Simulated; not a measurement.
# V_O (+2) in a 96-atom cell of Cu2O (Pn-3m)

One charge state (+2) of a vacancy in Cu2O (Pn-3m), run in a cell of 96 host atoms with 1 O taken out.

Calculated with an electronic-structure code; plane-wave PAW DFT, PBEsol; relaxation and single points of a defect supercell at fixed charge in a uniform background.

## Step 1: The structure

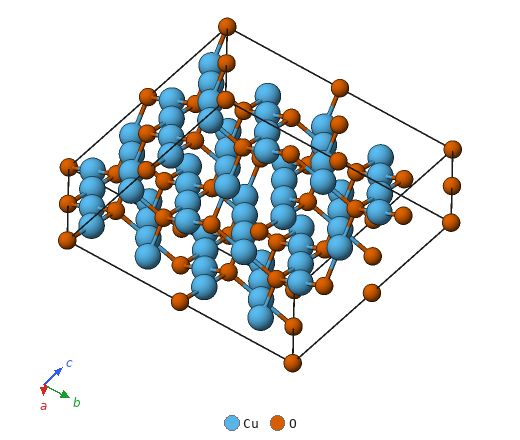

The starting structure, seen from a free direction (copper blue, oxygen orange). Bonds to atoms that aren't drawn are left out. Some periodic images of atoms are drawn too.

The cell holds 95 atoms: 64 Cu and 31 O. Cell: a = 11.942 Å, b = 11.942 Å, c = 11.942 Å, α = 60.0°, β = 60.0°, γ = 60.0°. It derives from Cu2O (space group Pn-3m). Nearest the centre at fractional (0.500, 0.500, 0.500): Cu44 at 1.83 Å, Cu75 at 1.83 Å, Cu65 at 1.83 Å, Cu85 at 1.83 Å, Cu40 at 3.50 Å, Cu50 at 3.50 Å, Cu26 at 3.50 Å, Cu55 at 3.50 Å. The cell carries charge +2.

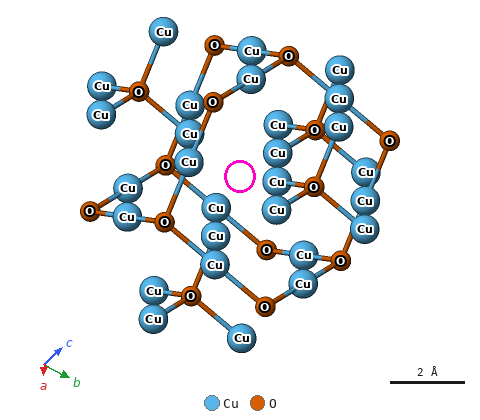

The atoms within 5 Å of the centre. A ring marks the centre wherever it is empty.

Screening for the image-charge correction: ε∞ = 9.75, ε0 = 10.68, computed on the host (DFPT, PBEsol).

The cell's shortest repeat is 11.9 Å.

## Step 2: Geometry, PBEsol

Random displacements of about 0.05 Å break the site symmetry at the start, so that the relaxation can reach a distorted minimum if there is one. Forces are taken at one point at (¼, ¼, ¼). The cell holds 2 electrons fewer than the neutral one, with a uniform background that keeps it neutral on the whole.

Input file qp2.relax/input.yaml:

```yaml
crystal:
  lattice:
    - [0.0, 4.2221223, 4.2221223]
    - [4.2221223, 0.0, 4.2221223]
    - [4.2221223, 4.2221223, 0.0]
  atoms:
    - { symbol: Cu, position: [0.125, 0.125, 0.125] }
    - { symbol: Cu, position: [0.625, 0.625, 0.625] }
    - { symbol: Cu, position: [0.125, 0.125, 0.625] }
    - { symbol: Cu, position: [0.625, 0.625, 0.125] }
    - { symbol: Cu, position: [0.125, 0.625, 0.125] }
    - { symbol: Cu, position: [0.625, 0.125, 0.625] }
    - { symbol: Cu, position: [0.125, 0.625, 0.625] }
    - { symbol: Cu, position: [0.625, 0.125, 0.125] }
    - { symbol: O, position: [0.0, 0.0, 0.0] }
    - { symbol: O, position: [0.5, 0.5, 0.5] }
    - { symbol: O, position: [0.25, 0.25, 0.25] }
    - { symbol: O, position: [0.75, 0.75, 0.75] }
  supercell: [2, 2, 2]
  defects: [{ vacancy: 92 }]
total_charge: 2
basis:
  ecutwfc: 420
  xc_grid: 2
hamiltonian:
  xc: pbesol
  pseudopotentials: { kind: paw, paw: { folder: soft_1 }, xc_functional: pbe }
kpoints:
  mp_grid: { grid: [1, 1, 1], shift: [0.25, 0.25, 0.25] }
scf:
  occupations: { method: fixed }
  max_iter: 60
output:
  forces: true
  charged_corrections: { epsilon: 9.75, static_epsilon: 10.68 }
relax:
  f_tol: 0.02
  max_steps: 80
  random_displacement: { amplitude: 0.05, seed: 2737 }
checkpoint:
  write: "../qp2.relax.run"
  compress: false
  write_wavefunctions: true
  write_every: 100000
```

Started as:

```
> dft run input.yaml --threads 32 --pin off --max-ram 56524MiB --backend cuda --events-out ev --progress --plain --runs-dir out --max-vram 78GiB
```

Numbers of over 12 decimals in the logs are rounded to 6 here.

Output:

```text
Engine: dft, aarch64-unknown-linux-gnu
[...]
Pseudopotential: Cu, paw, valence charge 19, recommended cutoff 420 eV (normal), soft_1/Cu.paw
Pseudopotential: O, paw, valence charge 6, recommended cutoff 420 eV (normal), soft_1/O.paw
Functional definition: PBEsol
[...]
Crystal: 95 atoms, lattice volume = 1204.238 Å³
Basis set: ecut = 420 eV, 23505 PW (Γ), exchange–correlation on 160×160×160 points (8 copies of the dense FFT grid, shifted against one another)
Bands: 840, of which v1, the nominal top of the filled ones, is band 700 counted from 1 (699 counted from 0)
[...]
k-points: 1
[...]
Functional: x = pbesol(κ = 0.804, μ = 0.123457), c = pbesol(β = 0.046)
[...]
SCF iter   2: F=—  HF=-439041.890751 eV  |F-HF|=—  |Δ(HF+E_count)|=    5.52e0  Δρ=3.61e-2  dr2=9.32e0  ethr=3.10e-3  ⟨swp⟩=3.0  Hψ=1354  notcnv=0  defer=135
[...]
SCF 1 converged in 17 iterations: F = -439041.410118 eV  dr2 = 1.65e-6
[...]
relax step   1: F+E_penalty+E_count = -439041.41011779 eV  Δ(F+E_penalty+E_count) = +0.000e0 eV  max|allowed force component| = 1.426e0 eV/Å  Δτ_max = 0.0000 Å  (17 SCF iters, dr2 threshold 1.00e-5 eV [...]
[...]
SCF iter  11: F=-439043.363714 eV  HF=-439043.363730 eV  |F-HF|=1.56e-5  |Δ(HF+E_count)|=   1.36e-5  Δρ=4.07e-5  dr2=1.39e-5  ethr=7.14e-9  ⟨swp⟩=2.0  Hψ=2212  notcnv=0
[...]
SCF iter   1: F=—  HF=-439044.748091 eV  |F-HF|=—  |Δ(HF+E_count)|=         —  Δρ=9.85e-3  dr2=8.60e-1  ethr=4.28e-4  ⟨swp⟩=4.0  Hψ=2170  notcnv=0  defer=137
[...]
SCF 5 converged in 11 iterations: F = -439044.681921 eV  dr2 = 3.38e-8
[...]
relax step   5: F+E_penalty+E_count = -439044.68192053 eV  Δ(F+E_penalty+E_count) = -5.511e-4 eV  max|allowed force component| = 9.358e-3 eV/Å  Δτ_max = 0.0054 Å  (11 SCF iters, accepted)
[...]
SCF converged after 11 iterations
[...]
```

Elapsed: 8 s, on 1 × NVIDIA GB200 with 32 threads of Arm Neoverse V2, shared host; peak memory 2.3 GiB.

Step by step:

| step | energy less that of the first step (eV) | largest force component (eV/Å) |
| --- | --- | --- |
| 1 | 0.0000 | 1.4258 |
| 2 | -1.9536 | 0.9929 |
| 3 | -3.1911 | 0.2551 |
| 4 | -3.2713 | 0.0248 |
| 5 | -3.2718 | 0.0094 |

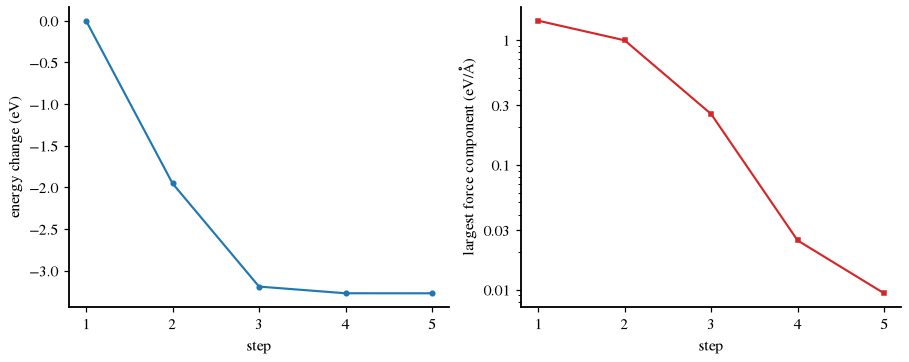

Energy and largest force along the relaxation.

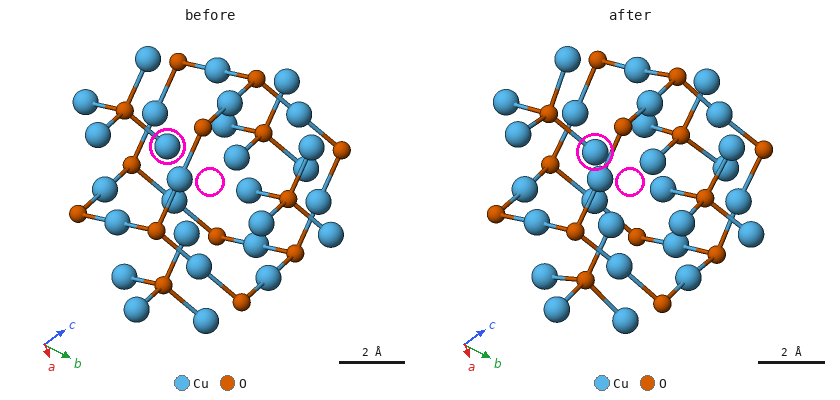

Before and after: the atoms that start within 5 Å of the centre. Cu65, which moves most, is ringed if it is among them. A ring with no atom in it marks the empty centre.

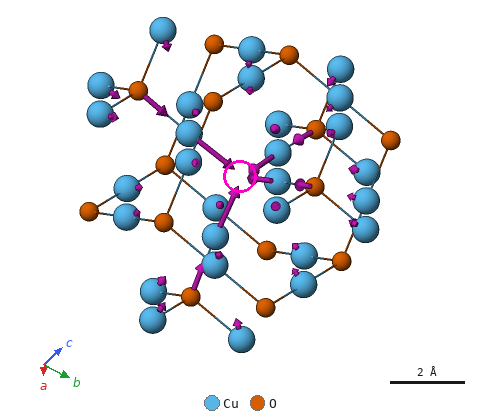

Displacements in the relaxation from the typed sites near the centre, exaggerated, the mean shift taken out; the longest in the cell stands for 0.34 Å. A ring marks the centre wherever it is empty.

The atoms that moved most (Å, from the sites as typed, ahead of the random displacement, the mean shift of all atoms taken out):

| atom | dx | dy | dz | length |
| --- | --- | --- | --- | --- |
| Cu65 | 0.209 | -0.183 | 0.204 | 0.344 |
| Cu75 | 0.206 | 0.202 | -0.182 | 0.341 |
| Cu44 | -0.177 | 0.203 | 0.208 | 0.340 |
| Cu85 | -0.182 | -0.185 | -0.180 | 0.316 |
| O71 | 0.133 | -0.141 | 0.135 | 0.237 |
| O83 | 0.131 | 0.133 | -0.139 | 0.233 |
| O47 | -0.139 | 0.132 | 0.130 | 0.232 |
| O94 | -0.122 | -0.124 | -0.122 | 0.213 |

The largest force component ends at 0.0094 eV/Å, within the tolerance of 0.02 eV/Å. The energy fell by 3.27 eV, counted from the randomly displaced start.

Neighbours of the ideal centre at the end:

| atom | distance (Å) |
| --- | --- |
| Cu75 | 1.482 |
| Cu65 | 1.487 |
| Cu44 | 1.489 |
| Cu85 | 1.516 |
| O83 | 3.418 |
| O71 | 3.422 |
| O47 | 3.424 |
| Cu78 | 3.433 |
| Cu40 | 3.435 |
| Cu79 | 3.435 |
| Cu30 | 3.438 |
| Cu16 | 3.440 |
| Cu26 | 3.440 |
| Cu64 | 3.441 |
| Cu55 | 3.441 |
| Cu67 | 3.443 |

## Step 3: Single point on the relaxed structure

Defect states can disperse in a cell of this size, so the energy is taken again at a 2×2×2 shifted mesh, on the relaxed structure. This run also reports how far each state near the gap is spread.

The sampling is now a 2×2×2 shifted mesh.

Input file qp2.point/input.yaml:

```yaml
crystal:
  checkpoint: "../qp2.relax.run"
  host: checkpoint
total_charge: 2
basis:
  ecutwfc: 420
  xc_grid: 2
hamiltonian:
  xc: pbesol
  pseudopotentials: { kind: paw, paw: { folder: soft_1 }, xc_functional: pbe }
kpoints:
  mp_grid: { grid: [2, 2, 2], shift: [0.5, 0.5, 0.5] }
scf:
  occupations: { method: fermi_dirac, width: 0.01 }
  max_iter: 60
output:
  forces: true
  eigenvalues: true
  charged_corrections:
    epsilon: 9.75
    static_epsilon: 10.68
    defect_position: [0.5, 0.5, 0.5]
  eigenstates: { localisation: true }
  populations: true
  band_densities: [{ bands: [v1, v1] }, { bands: [c1, c1] }]
  write_density: true
  write_potential: true
  volumetric_format: npy
checkpoint:
  read: "../qp2.relax.run"
  write: "../qp2.point.run"
  compress: false
  write_wavefunctions: false
  write_every: 100000
```

Output:

```text
crystal.checkpoint: the structure is that of <dir>, a `relax` run, at its step 5: its result, under pbesol at a charge of 2 e; 95 atoms read, 0 with a starting moment; crystal.structure_sha256 for thi [...]
[...]
Crystal: 95 atoms, lattice volume = 1204.238 Å³
Basis set: ecut = 420 eV, 23505 PW (Γ), exchange–correlation on 160×160×160 points (8 copies of the dense FFT grid, shifted against one another)
Bands: 840, of which v1, the nominal top of the filled ones, is band 700 counted from 1 (699 counted from 0)
[...]
SCF iter   2: F=—  HF=-439044.883502 eV  |F-HF|=—  |Δ(HF+E_count)|=   4.61e-3  Δρ=1.13e-3  dr2=8.54e-3  ethr=4.94e-6  ⟨swp⟩=2.8  Hψ=5174  notcnv=0
[...]
SCF iter   8: F=—  HF=-439044.883124 eV  |F-HF|=—  |Δ(HF+E_count)|=   4.03e-7  Δρ=7.86e-6  dr2=8.59e-7  ethr=2.43e-10  ⟨swp⟩=2.0  Hψ=5030  notcnv=0
SCF iter   9: F=-439044.883124 eV  HF=-439044.883124 eV  |F-HF|=7.28e-8  |Δ(HF+E_count)|=   8.21e-8  Δρ=2.66e-6  dr2=8.72e-8  ethr=7.14e-12  ⟨swp⟩=5.0  Hψ=16793  notcnv=0
SCF 1 converged in 9 iterations: F = -439044.883124 eV  dr2 = 8.72e-8
[...]
SCF converged after 9 iterations
[...]
--- Löwdin populations: 95 sites ---
[...]
spilling = 0.004511 (of n_electrons = 1400.000000)
--- Band densities, each state counted as filled ---
[...]
```

Wall time 7 s (1 × NVIDIA GB200 with 32 threads); peak memory 3.5 GiB; 77 s of CPU time.

Under PBEsol at a 2×2×2 shifted mesh the largest force component on this structure is 0.03 eV/Å.

States next to the filling edge at the first k-point, on the run's own zero (eigenstates.tsv). The participation number counts the atoms that a state is spread over, of 95; bands count from 0.

| spin | band | energy (eV) | occupation | participation | largest share on | share |
| --- | --- | --- | --- | --- | --- | --- |
| both | 694 | 10.457 | 2.00 | 47.6 | Cu28 | 0.03 |
| both | 695 | 10.466 | 2.00 | 55.4 | Cu73 | 0.04 |
| both | 696 | 10.466 | 2.00 | 55.5 | Cu37 | 0.05 |
| both | 697 | 10.545 | 2.00 | 66.8 | Cu86 | 0.04 |
| both | 698 | 10.588 | 2.00 | 67.0 | Cu4 | 0.03 |
| both | 699 | 10.589 | 2.00 | 67.0 | Cu7 | 0.03 |
| both | 700 | 10.794 | 0.00 | 66.0 | Cu2 | 0.03 |
| both | 701 | 11.595 | 0.00 | 83.7 | Cu1 | 0.02 |
| both | 702 | 12.164 | 0.00 | 66.7 | Cu85 | 0.05 |
| both | 703 | 12.199 | 0.00 | 36.5 | Cu65 | 0.07 |
| both | 704 | 12.200 | 0.00 | 36.5 | Cu44 | 0.08 |

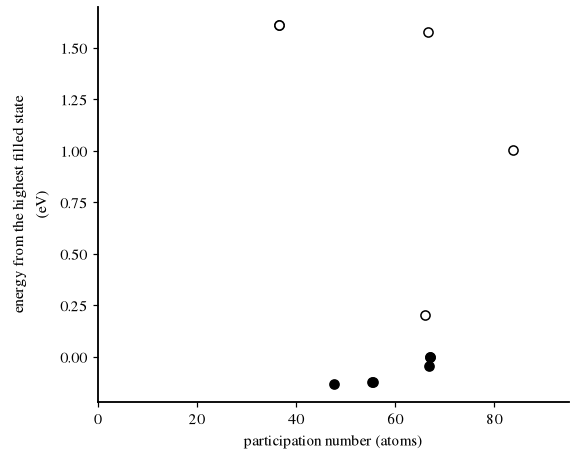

States next to the filling edge at the first k-point: energy against spread. Filled marks are occupied, open marks empty.

Under PBEsol at the first k-point of a 2×2×2 shifted mesh, the highest filled state is spread over 67 of 95 atoms, and the lowest empty one, 0.21 eV above it, is spread over 66 of 95 atoms.

From the caveats of place-levels on the PBEsol run of this state at a 2×2×2 shifted mesh, each cut to its opening words:

- charge +2: it parts from the run at its places by a charge that spreads by about 4.1 Å along one vector (1.7 Å or more is wide), by its potential at epsilon 9.75, taken [...]
- charge +2: a band-filling correction moves a carrier to the host's band edge, which changes its energy by -0.774 eV
- charge +2: its alignment with the host at atomic sites is doubtful: the mean over the far sites moves by +0.0857 eV from their farther parts to their nearer, more than [...]

## Step 4: Outcome

| Item | Value |
| --- | --- |
| charge | +2 |
| total moment | none, the run has no spin polarisation |
| energy gained in the first finished relaxation of this state as set up | 3.27 eV, from the randomly displaced start |
| largest displacement from the ideal sites | 0.34 Å |
| atoms nearest to the centre | Cu 1.48, Cu 1.49, Cu 1.49, Cu 1.52, O 3.42, O 3.42, O 3.42, Cu 3.43, Cu 3.43, Cu 3.44, Cu 3.44, Cu 3.44, Cu 3.44, Cu 3.44 Å |
| highest filled state at the first k-point | spread over 67 of 95 atoms |
| lowest empty state at the first k-point | 0.21 eV above it, spread over 66 of 95 atoms |

In words: At charge +2 the cell relaxes by 3.27 eV from its start (a figure that depends in part on that start) in its first finished relaxation; after the last one (PBEsol) atoms stand up to 0.34 Å from the ideal sites; at the first k-point the highest filled state is spread over 67 of 95 atoms and the lowest empty one lies 0.21 eV above it. place-levels (PBEsol) holds charge +2 at 0 μB (lowest) and 2 μB (0.09 eV over the lowest), and puts (+2/+1) at 0.00 eV (with band filling) above the valence top, with a gap of 0.56 eV. The energy fell by 3.272 eV from the randomly displaced start; against the sites as typed, Cu65 ends farthest off, by 0.34 Å, once the mean shift is taken out. Against a neutral run at the same places, place-levels reads the difference in charge as wide (4.11 Å where it is widest against the cell, wide from 1.69 Å); the carrier so read can be that of either run. Under PBEsol at a 2×2×2 shifted mesh, the place-levels run that reads this state adds a band-filling term of -0.77 eV, which it does where it finds carriers beyond a band edge of the host. What this leaves open: PBEsol makes the gap too small and tends to spread out bound carriers.

[Logs are printed without paths, hosts, clocks, repeated set-up lines and the standing remarks that a program may print on its own settings, such as how far it seeks lower states.]

[Hosts, paths, dates, database ids (printed as entryN), source tags and the programs' standing remarks are cut or masked in the printed files.]

[A defect's name tells the site on which it was built; relaxed atoms can leave that site.]

[For some hosts the program warned that the k-mesh of the response run may be too coarse for force constants and the static dielectric constant; such warnings are not shown here.]
